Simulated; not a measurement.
# GaN (F-43m): Co_Ga, q = +1

Wanted: the geometry of Co_Ga at charge +1 in GaN (F-43m), and the states that it brings. We take a cell of 54 host atoms with 1 Ga taken out and 1 Co put in.

Method: plane-wave PAW DFT, r2SCAN; relaxation and single points of a defect supercell at fixed charge in a uniform background.

### Step 1. Starting point

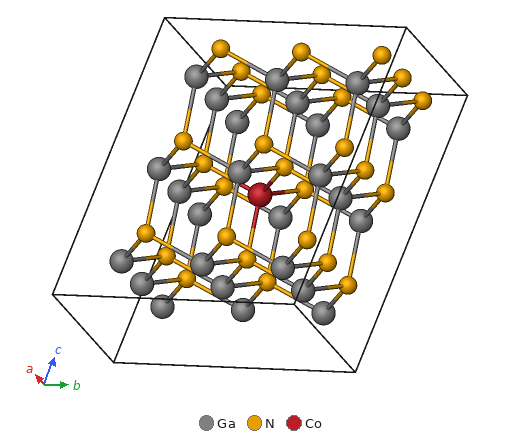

The starting structure, seen from a free direction (gallium grey, nitrogen orange, cobalt red).

The cell holds 54 atoms: 26 Ga, 27 N and 1 Co. Cell: a = 9.542 Å, b = 9.542 Å, c = 9.542 Å, α = 60.0°, β = 60.0°, γ = 60.0°. It derives from GaN (space group F-43m). Nearest the centre at fractional (0.333, 0.667, 0.667): Co35 at 0.00 Å, N30 at 1.95 Å, N18 at 1.95 Å, N34 at 1.95 Å, N36 at 1.95 Å, Ga33 at 3.18 Å, Ga17 at 3.18 Å, Ga29 at 3.18 Å. The cell carries charge +1.

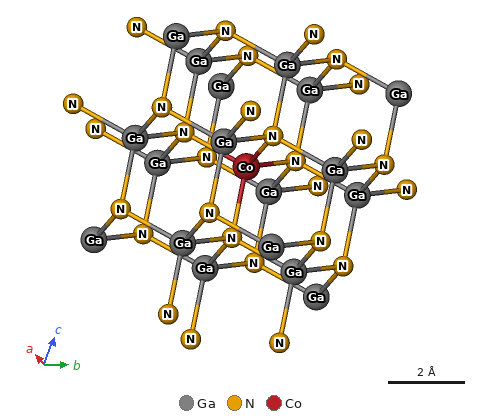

The atoms within 5 Å of the centre.

Structure file:

```xyz
54
Lattice="0.0000 6.7473 6.7473 6.7473 0.0000 6.7473 6.7473 6.7473 0.0000" Properties=species:S:1:pos:R:3 pbc="T T T"
Ga    0.0000    0.0000    0.0000
N     1.1245    1.1245    1.1245
Ga    2.2491    2.2491    0.0000
N     3.3736    3.3736    1.1245
Ga    4.4982    4.4982    0.0000
N     5.6227    5.6227    1.1245
Ga    2.2491    0.0000    2.2491
N     3.3736    1.1245    3.3736
Ga    4.4982    2.2491    2.2491
N     5.6227    3.3736    3.3736
Ga    6.7473    4.4982    2.2491
N     7.8718    5.6227    3.3736
Ga    4.4982    0.0000    4.4982
N     5.6227    1.1245    5.6227
Ga    6.7473    2.2491    4.4982
N     7.8718    3.3736    5.6227
Ga    8.9964    4.4982    4.4982
N    10.1209    5.6227    5.6227
Ga    0.0000    2.2491    2.2491
N     1.1245    3.3736    3.3736
Ga    2.2491    4.4982    2.2491
N     3.3736    5.6227    3.3736
Ga    4.4982    6.7473    2.2491
N     5.6227    7.8718    3.3736
Ga    2.2491    2.2491    4.4982
N     3.3736    3.3736    5.6227
Ga    4.4982    4.4982    4.4982
N     5.6227    5.6227    5.6227
Ga    6.7473    6.7473    4.4982
N     7.8718    7.8718    5.6227
Ga    4.4982    2.2491    6.7473
N     5.6227    3.3736    7.8718
Ga    6.7473    4.4982    6.7473
N     7.8718    5.6227    7.8718
Co    8.9964    6.7473    6.7473
N    10.1209    7.8718    7.8718
Ga    0.0000    4.4982    4.4982
N     1.1245    5.6227    5.6227
Ga    2.2491    6.7473    4.4982
N     3.3736    7.8718    5.6227
Ga    4.4982    8.9964    4.4982
N     5.6227   10.1209    5.6227
Ga    2.2491    4.4982    6.7473
N     3.3736    5.6227    7.8718
Ga    4.4982    6.7473    6.7473
N     5.6227    7.8718    7.8718
Ga    6.7473    8.9964    6.7473
N     7.8718   10.1209    7.8718
Ga    4.4982    4.4982    8.9964
N     5.6227    5.6227   10.1209
Ga    6.7473    6.7473    8.9964
N     7.8718    7.8718   10.1209
Ga    8.9964    8.9964    8.9964
N    10.1209   10.1209   10.1209
```

Known beforehand: the electronic dielectric constant, 6.00, and the static one, 10.56, computed on the host (DFPT, PBEsol, on the r2SCAN cell), and a cell off the functional's own equilibrium shifts the ionic part.

The cell's shortest repeat is 9.5 Å.

Spin is on, and the cell's moment is fixed at 3 μB.

### Step 2. Relaxation, r2SCAN

Random displacements of about 0.05 Å break the site symmetry at the start, so that the relaxation can reach a distorted minimum if there is one. Forces are taken on a 2×2×2 shifted mesh. The cell holds 1 electron fewer than the neutral one, with a uniform background that keeps it neutral on the whole. The moment is locked at 3 μB to get this spin state; other moments, where tried, are runs of their own.

The input, qp1_M3.relax/input.yaml:

```yaml
crystal:
  lattice:
    - [0.0, 6.74729083, 6.74729083]
    - [6.74729083, 0.0, 6.74729083]
    - [6.74729083, 6.74729083, 0.0]
  atoms:
    - { symbol: Ga, position: [0.0, 0.0, 0.0] }
    - { symbol: "N", position: [0.08333333, 0.08333333, 0.08333333] }
    - { symbol: Ga, position: [0.0, 0.0, 0.33333333] }
    - { symbol: "N", position: [0.08333333, 0.08333333, 0.41666667] }
    - { symbol: Ga, position: [0.0, 0.0, 0.66666667] }
    - { symbol: "N", position: [0.08333333, 0.08333333, 0.75] }
    - { symbol: Ga, position: [0.0, 0.33333333, 0.0] }
    - { symbol: "N", position: [0.08333333, 0.41666667, 0.08333333] }
    - { symbol: Ga, position: [0.0, 0.33333333, 0.33333333] }
    - { symbol: "N", position: [0.08333333, 0.41666667, 0.41666667] }
    - { symbol: Ga, position: [0.0, 0.33333333, 0.66666667] }
    - { symbol: "N", position: [0.08333333, 0.41666667, 0.75] }
    - { symbol: Ga, position: [0.0, 0.66666667, 0.0] }
    - { symbol: "N", position: [0.08333333, 0.75, 0.08333333] }
    - { symbol: Ga, position: [0.0, 0.66666667, 0.33333333] }
    - { symbol: "N", position: [0.08333333, 0.75, 0.41666667] }
    - { symbol: Ga, position: [0.0, 0.66666667, 0.66666667] }
    - { symbol: "N", position: [0.08333333, 0.75, 0.75] }
    - { symbol: Ga, position: [0.33333333, 0.0, 0.0] }
    - { symbol: "N", position: [0.41666667, 0.08333333, 0.08333333] }
    - { symbol: Ga, position: [0.33333333, 0.0, 0.33333333] }
    - { symbol: "N", position: [0.41666667, 0.08333333, 0.41666667] }
    - { symbol: Ga, position: [0.33333333, 0.0, 0.66666667] }
    - { symbol: "N", position: [0.41666667, 0.08333333, 0.75] }
    - { symbol: Ga, position: [0.33333333, 0.33333333, 0.0] }
    - { symbol: "N", position: [0.41666667, 0.41666667, 0.08333333] }
    - { symbol: Ga, position: [0.33333333, 0.33333333, 0.33333333] }
    - { symbol: "N", position: [0.41666667, 0.41666667, 0.41666667] }
    - { symbol: Ga, position: [0.33333333, 0.33333333, 0.66666667] }
    - { symbol: "N", position: [0.41666667, 0.41666667, 0.75] }
    - { symbol: Ga, position: [0.33333333, 0.66666667, 0.0] }
    - { symbol: "N", position: [0.41666667, 0.75, 0.08333333] }
    - { symbol: Ga, position: [0.33333333, 0.66666667, 0.33333333] }
    - { symbol: "N", position: [0.41666667, 0.75, 0.41666667] }
    - { symbol: Co, position: [0.33333333, 0.66666667, 0.66666667], spin: 3.0 }
    - { symbol: "N", position: [0.41666667, 0.75, 0.75] }
    - { symbol: Ga, position: [0.66666667, 0.0, 0.0] }
    - { symbol: "N", position: [0.75, 0.08333333, 0.08333333] }
    - { symbol: Ga, position: [0.66666667, 0.0, 0.33333333] }
    - { symbol: "N", position: [0.75, 0.08333333, 0.41666667] }
    - { symbol: Ga, position: [0.66666667, 0.0, 0.66666667] }
    - { symbol: "N", position: [0.75, 0.08333333, 0.75] }
    - { symbol: Ga, position: [0.66666667, 0.33333333, 0.0] }
    - { symbol: "N", position: [0.75, 0.41666667, 0.08333333] }
    - { symbol: Ga, position: [0.66666667, 0.33333333, 0.33333333] }
    - { symbol: "N", position: [0.75, 0.41666667, 0.41666667] }
    - { symbol: Ga, position: [0.66666667, 0.33333333, 0.66666667] }
    - { symbol: "N", position: [0.75, 0.41666667, 0.75] }
    - { symbol: Ga, position: [0.66666667, 0.66666667, 0.0] }
    - { symbol: "N", position: [0.75, 0.75, 0.08333333] }
    - { symbol: Ga, position: [0.66666667, 0.66666667, 0.33333333] }
    - { symbol: "N", position: [0.75, 0.75, 0.41666667] }
    - { symbol: Ga, position: [0.66666667, 0.66666667, 0.66666667] }
    - { symbol: "N", position: [0.75, 0.75, 0.75] }
  host:
    repeats: [3, 3, 3]
    atoms:
      - { symbol: Ga, position: [0.0, 0.0, 0.0] }
      - { symbol: "N", position: [0.25, 0.25, 0.25] }
total_charge: 1
basis:
  ecutwfc: 500
  xc_grid: 2
hamiltonian:
  xc: r2scan
  pseudopotentials: { kind: paw, paw: { folder: soft_1 } }
kpoints:
  mp_grid: { grid: [2, 2, 2], shift: [0.5, 0.5, 0.5] }
magnetization:
  spin_polarized: true
  initial_magnetization: 3
  spin_locking: { lock_magnetization: hard }
scf:
  occupations: { method: fixed }
  max_iter: 80
output:
  forces: true
  charged_corrections:
    epsilon: 6.0
    static_epsilon: 10.56
    defect_position: [0.333333, 0.666667, 0.666667]
relax:
  f_tol: 0.02
  max_steps: 80
  random_displacement: { amplitude: 0.05, seed: 3033 }
checkpoint:
  write: "../qp1_M3.relax.run"
  compress: false
  write_wavefunctions: true
  write_every: 100000
```

On the command line:

```sh
dft run input.yaml --threads 4 --pin off --max-ram 15073MiB --backend cpu --events-out ev --progress --plain --runs-dir out
```

Numbers of over 12 decimals in the logs are rounded to 6 here.

Log:

```text
[... repeated set-up lines and file paths are left out, and long positions are rounded to six places ...]
Warning: This run holds its total moment fixed (magnetization.spin_locking.lock_magnetization: hard) and mixes its density by anderson or broyden (scf.mixing.algorithm, typed or taken by auto). [...]
Engine: dft, aarch64-unknown-linux-gnu
Pseudopotentials: kind: paw
Pseudopotential: Ga, paw, valence charge 13, recommended cutoff 500 eV (meta_gga), soft_1/Ga.paw
Pseudopotential: N, paw, valence charge 5, recommended cutoff 500 eV (meta_gga), soft_1/N.paw
Pseudopotential: Co, paw, valence charge 17, recommended cutoff 500 eV (meta_gga), soft_1/Co.paw
Functional definition: r2SCAN
  parameter k0 = 0.174
  parameter k1 = 0.065
  parameter a1 = 4.9479
  exchange = r2scan_x(k0 = k0, k1 = k1, a1 = a1)
  correlation = r2scan_c
Crystal: 54 atoms, lattice volume = 614.353 Å³
Basis set: ecut = 500 eV, 15593 PW (Γ), exchange–correlation on 144×144×144 points (8 copies of the dense FFT grid, shifted against one another)
Bands: 300, of which v1, the nominal top of the filled ones, is band 245 counted from 1 (244 counted from 0)
Symmetry: 1 space group operations
k-points: 4 of 8 (time reversal used)
Non-local potential: Ga, projectors of the file, l = 0: 2, l = 1: 2, l = 2: 3, l = 3: 1
Non-local potential: N, projectors of the file, l = 0: 2, l = 1: 2, l = 2: 1
Non-local potential: Co, projectors of the file, l = 0: 3, l = 1: 2, l = 2: 3, l = 3: 1
PAW form: soft (Blöchl's): semilocal exchange-correlation on the pseudo side does not see the compensation charge
PAW frozen core: Ga, regenerated for the run's functional (the file was generated under x = pbe(κ = 0.804, μ = 0.219515), c = pbe(β = 0.066725))
PAW frozen core: N, regenerated for the run's functional (the file was generated under x = pbe(κ = 0.804, μ = 0.219515), c = pbe(β = 0.066725))
PAW frozen core: Co, regenerated for the run's functional (the file was generated under x = pbe(κ = 0.804, μ = 0.219515), c = pbe(β = 0.066725))
PAW one-centre angular grid: Ga, 590 points (default); XC on 160 Gauss nodes
PAW one-centre angular grid: N, 302 points (default); XC on 160 Gauss nodes
PAW one-centre angular grid: Co, 590 points (default); XC on 160 Gauss nodes
Initial density: superposition of atomic densities (chi_scale 0.1, normalization cell, long waves kept (reshape's long-wave potential 0.02 eV rms))
Starting moments: Σ|m| = 3 μB on 1 of 54 sites
Initial wavefunctions: pseudopotential atomic-orbital guess
Functional: x = r2scan, c = r2scan; τ floored in thin density (d = 2e-4 eV/Å³)
SCF iter   1: F=—  HF=-114122.858569 eV  |F-HF|=—  |Δ(HF+E_count)|=         —  Δρ=6.09e-2 (↑5.98e-2 ↓6.09e-2)  dr2=6.77e1  dr2_τ=1.82e0  dr2_m=2.37e-1  M=3.000 μB ∫|m|=3.143 μB  β_m=1.20  ethr=3.10e-3  ⟨swp⟩=4.4  Hψ=6365  notcnv=0  defer=399
preconditioner: auto → Resta (q_TF=auto, 2.626 Å⁻¹)  ε∞=4.4  [insulator: Δε(μ)=0.038 eV  Ē_g=17.804 eV  n_scr=168 (ndim 8)  ℏωp=32.9 eV  f_vac=0.000  ε∞_Penn≈4.4]
spin=Collinear: Resta preconditioning applied to the charge; magnetization (m = ρ↑ − ρ↓) channel mixes plain (no charge-response kernel on spin).
SCF iter   2: F=—  HF=-114111.550004 eV  |F-HF|=—  |Δ(HF+E_count)|=    1.13e1  Δρ=3.92e-2 (↑3.81e-2 ↓3.92e-2)  dr2=2.48e1  dr2_τ=9.59e-2  dr2_m=1.45e-1  M=3.000 μB ∫|m|=3.387 μB  β_m=1.20  ethr=3.10e-3  ⟨swp⟩=2.1  Hψ=4773  notcnv=0  defer=420  κ⁻¹=1.0e0(r=1)
SCF iter   3: F=—  HF=-114108.951250 eV  |F-HF|=—  |Δ(HF+E_count)|=    2.60e0  Δρ=2.46e-2 (↑1.88e-2 ↓2.46e-2)  dr2=6.27e0  dr2_τ=3.53e-2  dr2_m=4.66e-1  M=3.000 μB ∫|m|=3.612 μB  β_m=1.20  ethr=3.10e-3  ⟨swp⟩=2.0  Hψ=3977  notcnv=0  defer=414  κ⁻¹=3.0e-1(r=2)
SCF iter   4: F=—  HF=-114109.194708 eV  |F-HF|=—  |Δ(HF+E_count)|=   2.43e-1  Δρ=1.39e-2 (↑1.23e-2 ↓1.39e-2)  dr2=2.34e0  dr2_τ=1.87e-2  dr2_m=5.41e-2  M=3.000 μB ∫|m|=3.606 μB  β_m=1.20  ethr=1.28e-3  ⟨swp⟩=2.5  Hψ=4612  notcnv=0  defer=428  κ⁻¹=5.5e-2(r=3)
SCF iter   5: F=—  HF=-114109.108609 eV  |F-HF|=—  |Δ(HF+E_count)|=   8.61e-2  Δρ=6.53e-3 (↑6.46e-3 ↓6.53e-3)  dr2=6.35e-1  dr2_τ=6.18e-3  dr2_m=2.73e-3  M=3.000 μB ∫|m|=3.613 μB  β_m=1.20  ethr=4.78e-4  ⟨swp⟩=2.5  Hψ=3235  notcnv=0  defer=426  κ⁻¹=1.2e-2(r=4)
SCF iter   6: F=—  HF=-114109.107913 eV  |F-HF|=—  |Δ(HF+E_count)|=   6.96e-4  Δρ=2.80e-3 (↑2.21e-3 ↓2.80e-3)  dr2=9.83e-2  dr2_τ=7.90e-4  dr2_m=2.57e-3  M=3.000 μB ∫|m|=3.621 μB  β_m=1.20  ethr=1.30e-4  ⟨swp⟩=3.0  Hψ=4286  notcnv=0  defer=428  κ⁻¹=2.2e-3(r=5)
SCF iter   7: F=—  HF=-114109.135843 eV  |F-HF|=—  |Δ(HF+E_count)|=   2.79e-2  Δρ=1.82e-3 (↑1.77e-3 ↓1.82e-3)  dr2=3.34e-2  dr2_τ=1.90e-4  dr2_m=5.87e-4  M=3.000 μB ∫|m|=3.648 μB  β_m=1.20  ethr=2.01e-5  ⟨swp⟩=2.0  Hψ=2026  notcnv=0  defer=428  κ⁻¹=3.5e-4(r=6)
SCF iter   8: F=—  HF=-114109.154194 eV  |F-HF|=—  |Δ(HF+E_count)|=   1.84e-2  Δρ=9.19e-4 (↑8.98e-4 ↓9.19e-4)  dr2=9.27e-3  dr2_τ=5.83e-5  dr2_m=9.07e-5  M=3.000 μB ∫|m|=3.675 μB  β_m=1.20  ethr=6.83e-6  ⟨swp⟩=2.9  Hψ=4265  notcnv=0  defer=428  κ⁻¹=1.1e-4(r=7)
SCF iter   9: F=—  HF=-114109.158629 eV  |F-HF|=—  |Δ(HF+E_count)|=   4.44e-3  Δρ=3.19e-4 (↑1.87e-4 ↓3.19e-4)  dr2=9.05e-4  dr2_τ=8.33e-6  dr2_m=7.62e-5  M=3.000 μB ∫|m|=3.682 μB  β_m=1.20  ethr=1.90e-6  ⟨swp⟩=2.0  Hψ=3963  notcnv=0  defer=428  κ⁻¹=2.1e-5(r=8)
[...]
relax step   6: F+E_penalty+E_count = -114110.34423143 eV  Δ(F+E_penalty+E_count) = -7.689e-4 eV  max|allowed force component| = 9.174e-3 eV/Å  Δτ_max = 0.0069 Å  (10 SCF iters, accepted)
[...]
relax step   7: F+E_penalty+E_count = -114110.34426451 eV  Δ(F+E_penalty+E_count) = -3.309e-5 eV  max|allowed force component| = 3.875e-3 eV/Å  Δτ_max = 0.0010 Å  (7 SCF iters, accepted)
NSCF: frozen V_eff on 4 k-points
the band table was solved once a step of the walk had ended and its energy, with any forces and stress, was formed, with the checks that follow a solve (9425 applications of the Hamiltonian). They found nothing against the state; [...]
iter 1 solved again at ethr=1.57e-11 eV; its pass at ethr=3.10e-3 eV (dr2=7.67e-8 eV) is discarded
SCF iter   1: F=—  HF=-114110.344265 eV  |F-HF|=—  |Δ(HF+E_count)|=         —  Δρ=2.48e-6 (↑2.03e-6 ↓2.48e-6)  dr2=7.66e-8  dr2_τ=4.34e-10  dr2_m=1.91e-9  M=3.000 μB ∫|m|=3.501 μB  β_m=1.20  ethr=1.57e-11  ⟨swp⟩=1.4  Hψ=6659  notcnv=0
SCF iter   2: F=-114110.344265 eV  HF=-114110.344265 eV  |F-HF|=1.61e-8  |Δ(HF+E_count)|=   1.04e-8  Δρ=2.07e-6 (↑1.67e-6 ↓2.07e-6)  dr2=4.77e-8  dr2_τ=2.67e-10  dr2_m=5.85e-10  M=3.000 μB ∫|m|=3.501 μB  ethr=1.57e-11  ⟨swp⟩=3.0  Hψ=6177  notcnv=0
SCF 8 converged in 2 iterations: F = -114110.344265 eV  dr2 = 4.77e-8
NSCF: frozen V_eff on 4 k-points
the band table was solved once a step of the walk had ended and its energy, with any forces and stress, was formed, with the checks that follow a solve (7210 applications of the Hamiltonian). They found nothing against the state; [...]
SCF converged after 2 iterations
Stability not checked: this state was not tested for a lower state beside it, because the mixer in use, unlike msr1, does not test its closes by its own steps (another_mixer; see scf.mixing.algorithm and scf.lower_state_search)
Magnetization: 3.0000 μB (246.0000 up, 243.0000 down)
Absolute magnetization: 3.5079 μB (∫|ρ↑−ρ↓|, with the PAW one-centre terms)
Spin contamination: 0.3308 ħ² per cell (⟨S²⟩ above its minimum at these occupations)
Per-site moments (μB) at R_I (Å): [(-8.304833272482857e-5, 0.802106), (-0.00418432, 0.800969), (-6.202436815096322e-5, 0.802191), [... 51 left out ...]
Free energy (F): -114110.344265 eV
Harris-Foulkes:  -114110.344265 eV  (|F-HF|=1.61e-8)
Internal energy: -114110.344265 eV  (E = F + TS)
E sigma→0 (E₀):  -114110.344265 eV
Fermi energy:    9.681445 (↑ 9.681445, ↓ 9.516233) eV
--- Per-component energies (eV) ---
  E_band       = -815.984737
  E_kinetic    = 6644.666833
  E_local      = -40433.346516  (includes V_loc(G=0)·N_el)
  E_nonlocal   = -913.220163
  E_hartree    = 24923.891952
  E_xc         = -3143.509037
  E_vxc        = -3832.084509  (∫ρ·V_xc dr)
  E_paw        = -57381.569089  (= ΣΔE_a)
  E_vpaw       = -12341.397831  (= ΣTr[D̂ρ^β])
  E_aug_tail   = 0.000366  (compensation charges beyond the density's cutoff)
  E_vtau       = 211.614091  (kinetic-family band-sum trace: ∫τ·v_τ [+ j·A + Jᵃ·Aᵃ] dr)
  E_ewald      = -43789.185456
  E_core_change = -18.073154  (= ΣΔE_core)
  E_smearing   = -0.000000  (= −TS)
  E_closure    = 0.000000  (closes the sum)
  E_deformation_potential = 18.099452  (in the stress; not in F)
  Σ components = -114110.344265   (vs F -114110.344265, Δ=0.00e0)
--- Forces (eV/Å), atoms counted from 1 ---
  atom   1  Ga     0.00062691    -0.00049106     0.00079306
  atom   2  N     -0.00023338     0.00018745    -0.00057188
  [... 14 atoms left out ...]
  atom  17  Ga     0.00156952    -0.00043854    -0.00126576
  atom  18  N     -0.00166325    -0.00082242     0.00195568
  [... 6 atoms left out ...]
  atom  25  Ga    -0.00206593    -0.00097391     0.00033385
  [... 3 atoms left out ...]
  atom  29  Ga     0.00120090     0.00146229     0.00023612
  atom  30  N     -0.00289973     0.00365571    -0.00194912
  [... 2 atoms left out ...]
  atom  33  Ga     0.00006564    -0.00030292     0.00082918
  atom  34  N     -0.00028596    -0.00150934    -0.00003970
  atom  35  Co     0.00392155    -0.00392254     0.00107718
  atom  36  N      0.00004267     0.00140216     0.00001232
  [... 10 atoms left out ...]
  atom  47  Ga     0.00079655    -0.00086912    -0.00102503
  [... 7 atoms left out ...]
  max |Σ_I F_I| component: 3.89e-3 eV/Å
--- Charged-cell corrections in eV (Makov–Payne, q = +1.000 e, ε = 10.560) ---
  F (periodic)     = -114110.344265  (uncorrected; the corrections below are reported, never added to it)
  E_corr1          = +0.231646  (monopole, q²α_M/2εL)
  F Makov-Payne    = -114110.112619  (F + E_corr1; no measured alignment; for a localised charge, not one spread in a band: unchecked)
  no potential alignment in this run, which stands beside a crystal: run the host's input off dft write-host-input, and read the two finished runs by dft place-levels (neither reads a slab, a wire or a sheet, whose cell leaves a vacuum)
--- Band table (eV; the first three rows and the last of 8) ---
  k-point 0 ↑: bands = ["-91.9048", "-54.5593", "-53.2792", "-53.2598", [... 292 left out ...] "18.7407", "18.8887", "19.0115", "19.6532"]
  k-point 1 ↑: bands = ["-91.9048", "-54.5593", "-53.2792", "-53.2598", [... 292 left out ...] "18.5189", "18.5970", "19.1396", "19.3672"]
  [... further k-points left out ...]
--- Relaxed structure (7 steps of the walk, 6 accepted, 0 SCFs on fresh bases) ---
  F+E_penalty+E_count = -114110.34426451 eV   max|allowed force component| = 3.875e-3 eV/Å
  atoms:
    - { symbol: Ga, position: [-0.000282, -0.000180, 0.000786] }
    - { symbol: N, position: [0.083443, 0.082732, 0.083728] }
    [... 14 atoms left out ...]
    - { symbol: Ga, position: [0.000542, 0.664805, 0.665565] }
    - { symbol: N, position: [0.087699, 0.746166, 0.748769] }
    [... 6 atoms left out ...]
    - { symbol: Ga, position: [0.332196, 0.333660, 0.002346] }
    [... 3 atoms left out ...]
    - { symbol: Ga, position: [0.332263, 0.333048, 0.665540] }
    - { symbol: N, position: [0.413636, 0.420256, 0.748696] }
    [... 2 atoms left out ...]
    - { symbol: Ga, position: [0.332311, 0.664829, 0.334354] }
    - { symbol: N, position: [0.415329, 0.747792, 0.422063] }
    - { symbol: Co, position: [0.333430, 0.665846, 0.668112] }
    - { symbol: N, position: [0.416566, 0.749131, 0.747319] }
    [... 10 atoms left out ...]
    - { symbol: Ga, position: [0.668152, 0.333253, 0.666235] }
    [... 7 atoms left out ...]
```

Wall time 19 min (4 threads of Arm Neoverse V1, shared host); peak memory 6.2 GiB.

(Part 1 of 2 ends here.)

[Logs are printed without paths, hosts, clocks, repeated set-up lines and the standing remarks that a program may print on its own settings, such as how far it seeks lower states.]

[Hosts, paths, dates, database ids (printed as entryN), source tags and the programs' standing remarks are cut or masked in the printed files.]

[A defect's name tells the site on which it was built; relaxed atoms can leave that site.]

[For some hosts the program warned that the k-mesh of the response run may be too coarse for force constants and the static dielectric constant; such warnings are not shown here.]
